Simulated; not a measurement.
# FeO: how its magnetic order melts

Wuestite (FeO) (space group Fm3̄m, No. 225), with a = 4.311 Å. Exchange couplings were computed with PBEsol+U (a plane-wave cutoff of 420 eV and 12 × 12 × 6 k-points for the magnetic cell of 4 atoms), with U = 4.5 eV on Fe d, in the antiferromagnetic state. A classical Heisenberg model with these couplings (pairs out to 4.3 Å, 512 spins in a periodic cell) was then sampled by Monte Carlo. The order parameter is 1 when all spins follow the pattern of the state that the couplings come from.

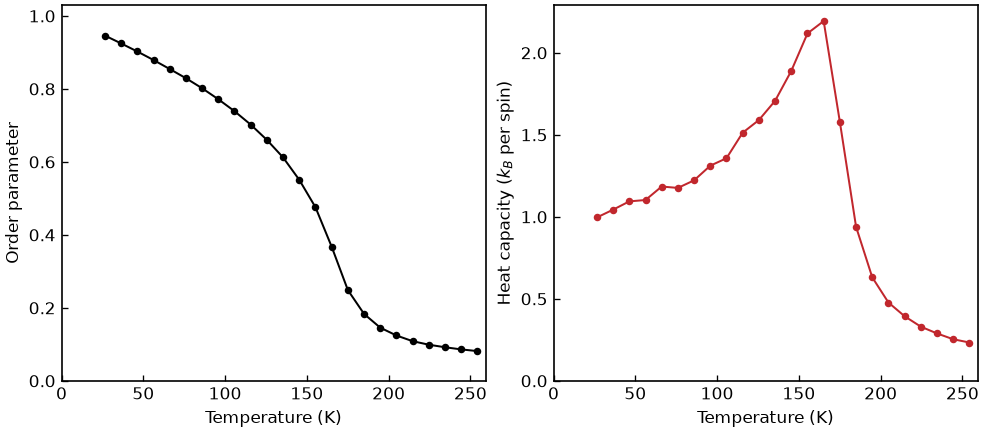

The heat capacity is highest at 165 K, and the order parameter falls through one half at 152 K. Mean-field theory with the same couplings gives 221 K, 34 % more: it leaves out fluctuations, and the small cell moves the peak down by a few per cent too. In experiment too, the crystal is an antiferromagnet.

The run (SCF, exchange couplings and bands, from a saved state, PBEsol+U, spin-polarised, FeO, 4 atoms, k-mesh 12×12×6, cutoff 420 eV) took 26 min on 4 threads of Arm Neoverse V1, shared host. The earlier runs whose files it reads are not counted.
